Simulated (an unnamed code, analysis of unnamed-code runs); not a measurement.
# KPF6 (R-3): V_K, q = −1, part 2 of 2

One charge state (−1) of a vacancy in KPF6 (R-3), run in a cell of 64 host atoms with 1 K taken out.

unnamed code; plane-wave PAW DFT, PBEsol; relaxation and single points of a defect supercell at fixed charge in a uniform background.

So far: Starting point; Geometry, PBEsol.

**3. Levels and charges at this geometry**

Level of this step: plane-wave PAW DFT, PBEsol; single point of a charged defect supercell on the structure relaxed with PBEsol; PAW set soft_1 (unnamed code).

This run also reports how far each state near the gap is spread.

Input file qm1.point/input.yaml:

```yaml
crystal:
  checkpoint: "../qm1.relax_smeared.run"
  host: checkpoint
total_charge: -1
basis:
  ecutwfc: 420
  xc_grid: 2
hamiltonian:
  xc: pbesol
  pseudopotentials: { kind: paw, paw: { folder: soft_1 }, xc_functional: pbe }
kpoints:
  mp_grid: { grid: [1, 1, 1] }
scf:
  occupations: { method: fermi_dirac, width: 0.01 }
  max_iter: 80
output:
  forces: true
  eigenvalues: true
  charged_corrections:
    epsilon: [1.89, 1.89, 1.92]
    static_epsilon: [7.5, 7.5, 5.15]
    defect_position: [0.25, 0.25, 0.25]
  eigenstates: { localisation: true }
  populations: true
  band_densities: [{ bands: [v1, v1] }, { bands: [c1, c1] }]
  write_density: true
  write_potential: true
  volumetric_format: npy
  elf: true
checkpoint:
  read: "../qm1.relax_smeared.run"
  write: "../qm1.point.run"
  compress: false
  write_wavefunctions: false
  write_every: 100000
```

On the command line:

```
$ dft run input.yaml --threads 4 --pin off --max-ram 7536MiB --backend cpu --events-out ev --progress --plain --runs-dir out
```

Numbers of over 12 decimals in the logs are rounded to 6 here.

The log of the run:

```text
[...]
crystal.checkpoint: the structure is that of <dir>, a `relax` run, at its step 9: its result, under pbesol at a charge of -1 e; 63 atoms read, 0 with a starting moment; crystal.structure_sha256 for this input is
[...]
Crystal: 63 atoms, lattice volume = 870.512 Å³
Basis set: ecut = 420 eV, 16965 PW (Γ), exchange–correlation on 144×144×144 points (8 copies of the dense FFT grid, shifted against one another)
Bands: 283, of which v1, the nominal top of the filled ones, is band 220 counted from 1 (219 counted from 0)
Symmetry: 1 space group operations
[...]
k-points: 1
[...]
SCF iter   1: F=—  HF=-54994.216962 eV  |F-HF|=—  |Δ(HF+E_count)|=         —  Δρ=2.98e-6  dr2=5.16e-8  ethr=3.70e-11  ⟨swp⟩=4.0  Hψ=692  notcnv=0
[...]
SCF iter   2: F=-54994.216962 eV  HF=-54994.216962 eV  |F-HF|=1.72e-9  |Δ(HF+E_count)|=   6.86e-9  Δρ=7.44e-7  dr2=6.99e-9  ethr=1.17e-11  ⟨swp⟩=10.0  Hψ=1729  notcnv=0
SCF 1 converged in 2 iterations: F = -54994.216962 eV  dr2 = 6.99e-9
[...]
WARN: The input density's exchange-correlation potential varies sharply where the density is thin. Do not read a vacuum level from v_tot or v_xc, or from such a field of the output density. [...]
SCF converged after 2 iterations
Free energy (F): -54994.216962 eV
[...]
Internal energy: -54994.216962 eV  (E = F + TS)
E sigma→0 (E₀):  -54994.216962 eV
Fermi energy:    3.806731 eV
[...]
--- Forces (eV/Å), atoms counted from 1 ---
  atom   1  P     -0.00000574     0.00037353     0.00008901
  atom   2  F     -0.00032479    -0.00020725    -0.00005762
  atom   3  F      0.00010606    -0.00004335    -0.00032351
  atom   4  F     -0.00000984    -0.00013776     0.00016119
  atom   5  F     -0.00008483     0.00036626     0.00020719
  atom   6  F      0.00038614    -0.00019918     0.00019022
  atom   7  F      0.00008309    -0.00003702    -0.00004180
  [... 3 atoms left out ...]
  atom  11  F     -0.00015362     0.00022453     0.00027622
  [... 1 atom left out ...]
  atom  13  F     -0.00022718     0.00036257     0.00044653
  [... 8 atoms left out ...]
  atom  22  F     -0.00016553     0.00016892     0.00006589
  [... 13 atoms left out ...]
  atom  36  F      0.00033504    -0.00009132     0.00013081
  [... 27 atoms left out ...]
  max |Σ_I F_I| component: 5.51e-5 eV/Å
[...]
F Makov-Payne    = n/a  (the rows are of the electrons' constant alone; dft place-levels tells what screens the charge)
[...]
--- Band table (eV) ---
[...]
--- Löwdin populations: 63 sites ---
  site symbol       q [e]
     0      P      2.6309
     1      F      7.4347
     2      F      7.4347
     3      F      7.4347
     4      F      7.4346
     5      F      7.4347
     6      F      7.4347
  [... 3 atoms left out ...]
    10      F      7.4479
  [... 1 atom left out ...]
    12      F      7.4481
  [... 8 atoms left out ...]
    21      F      7.4480
  [... 13 atoms left out ...]
    35      F      7.4480
  [... 27 atoms left out ...]
  spilling = 0.008631 (of n_electrons = 440.000000)
--- Band densities, each state counted as filled ---
  window                                       electrons  max residual (eV)  cut levels
  bands: [v1, v1]                               2.000000             3.1e-9           0
  bands: [c1, c1]                               2.000000             4.8e-5           0
```

Run time: 5.9 s. Hardware: 4 threads of Arm Neoverse V1, shared host; peak memory 1 GiB.

States next to the filling edge at the first k-point, on the run's own zero (eigenstates.tsv). The participation number counts the atoms that a state is spread over, of 63; bands count from 0.

```tsv
spin	band	energy (eV)	occupation	participation	largest share on	share
both	214	0.035	2.00	12.9	F22	0.13
both	215	0.035	2.00	12.9	F36	0.12
both	216	0.046	2.00	12.0	F18	0.13
both	217	0.046	2.00	12.0	F39	0.12
both	218	0.138	2.00	14.8	F36	0.08
both	219	0.205	2.00	26.4	F11	0.06
both	220	7.409	0.00	61.9	P9	0.02
both	221	8.981	0.00	27.0	P9	0.07
both	222	8.981	0.00	27.1	P41	0.09
both	223	9.102	0.00	44.2	P1	0.06
both	224	9.242	0.00	25.9	P49	0.08
```

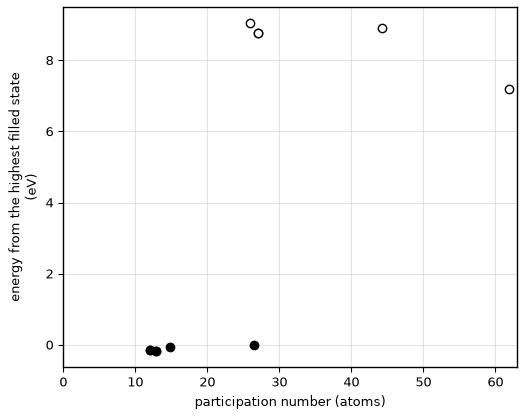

States next to the filling edge at the first k-point: energy against spread. Filled marks are occupied, open marks empty.

Under PBEsol at the zone centre alone, the highest filled state is spread over 26 of 63 atoms, and the lowest empty one, 7.20 eV above it, is spread over 62 of 63 atoms.

Valence electrons by atom (Löwdin), nearest atoms first, with the excess over far atoms of the same element, which can also hold differences between inequivalent host sites (the log counts sites from 0):

```tsv
atom	distance from the centre (Å)	electrons	excess
F5	2.95	7.435	-0.029
F2	2.95	7.435	-0.029
F7	2.95	7.435	-0.029
F6	2.96	7.435	-0.029
F4	2.96	7.435	-0.029
F3	2.96	7.435	-0.029
F36	3.00	7.448	-0.016
F22	3.01	7.448	-0.016
```

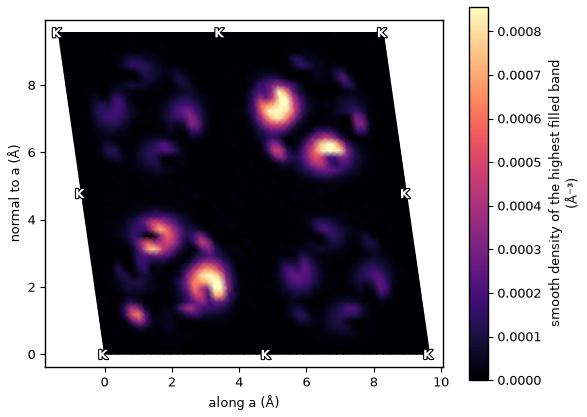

Smooth density of the highest filled band in the ac plane at fractional y = 0.250, through the centre, with atoms of K within 0.45 Å of it.

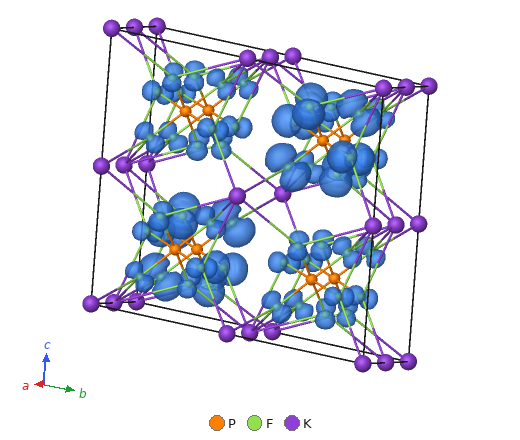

Surface of smooth density of the highest filled band = 0.015 Å⁻³, which holds about 70 % of the integral of its size.

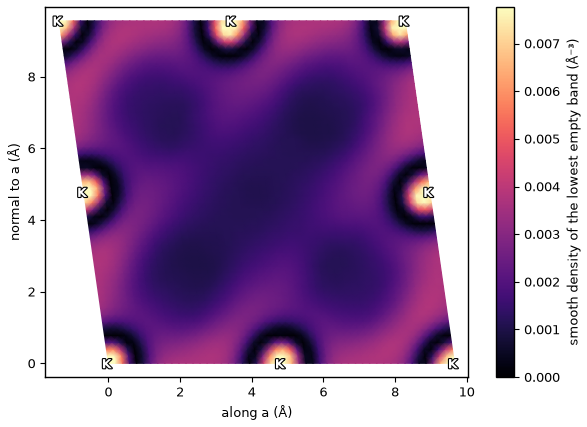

Smooth density of the lowest empty band in the ac plane at fractional y = 0.250, through the centre, with atoms of K within 0.45 Å of it.

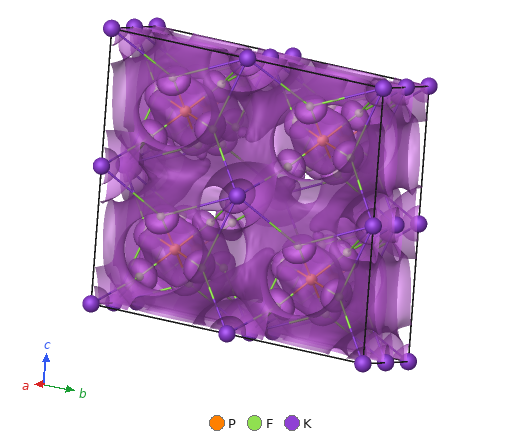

Surface of smooth density of the lowest empty band = 0.0021 Å⁻³, which holds about 70 % of the integral of its size.

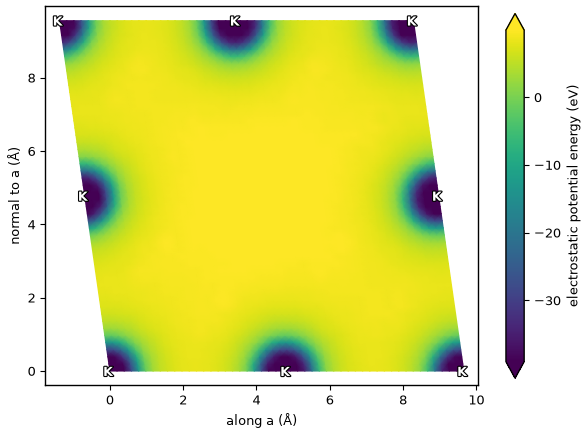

Electrostatic potential energy in the ac plane at fractional y = 0.250, through the centre, with atoms of K within 0.45 Å of it. With pseudopotentials it is smooth inside the atoms' cores, unlike the true potential.

From the caveats of place-levels on the PBEsol run of this state at the zone centre alone, each cut to its opening words:

- charge −1: it parts from the run at its places by a charge that spreads by about 4.5 Å along one vector (1.6 Å or more is wide), by its potential at epsilon [1.89, 1.89, [...]
- charge −1: its only k-point is the zone centre, where a defect's energies can be off by tenths of an eV or more
- charge −1: its alignment with the host at atomic sites is doubtful: the mean over the far sites moves by -0.0682 eV from their farther parts to their nearer, more than [...]

**4. What came out**

* charge: −1
* total moment: none, the run has no spin polarisation
* energy gained in the first finished relaxation of this state as set up: 1.80 eV, from the randomly displaced start
* largest displacement from the ideal sites: 0.11 Å
* atoms nearest to the centre: F 2.95, F 2.95, F 2.95, F 2.96, F 2.96, F 2.96, F 3.00, F 3.01, F 3.01, F 3.01, F 3.01, F 3.01 Å
* highest filled state at the first k-point: spread over 26 of 63 atoms
* lowest empty state at the first k-point: 7.20 eV above it, spread over 62 of 63 atoms

**Reading.** At charge −1 the cell relaxes by 1.80 eV from its start (a figure that depends in part on that start) in its first finished relaxation; after the last one (PBEsol) atoms stand up to 0.11 Å from the ideal sites; at the first k-point the highest filled state is spread over 26 of 63 atoms and the lowest empty one lies 7.20 eV above it. place-levels (PBEsol) holds charge −1 at 0 μB, and puts (0/−1) at 0.33 eV above the valence top, with a gap of 7.25 eV. The energy fell by 1.796 eV from the randomly displaced start; against the sites as typed, F18 ends farthest off, by 0.11 Å, once the mean shift is taken out. Against a neutral run at the same places, place-levels reads the difference in charge as wide (4.53 Å where it is widest against the cell, wide from 1.63 Å); the carrier so read can be that of either run. Limits: sampling at the zone centre alone can move energies of charged and open-shell states by tenths of an eV or more in cells of this size; PBEsol makes the gap too small and tends to spread out bound carriers.

[Logs are printed without paths, hosts, clocks, repeated set-up lines and the standing remarks that a program may print on its own settings, such as how far it seeks lower states.]

[Hosts, paths, dates, database ids (printed as entryN), source tags and the programs' standing remarks are cut or masked in the printed files.]

[A defect's name tells the site on which it was built; relaxed atoms can leave that site.]

[For some hosts the program warned that the k-mesh of the response run may be too coarse for force constants and the static dielectric constant; such warnings are not shown here.]
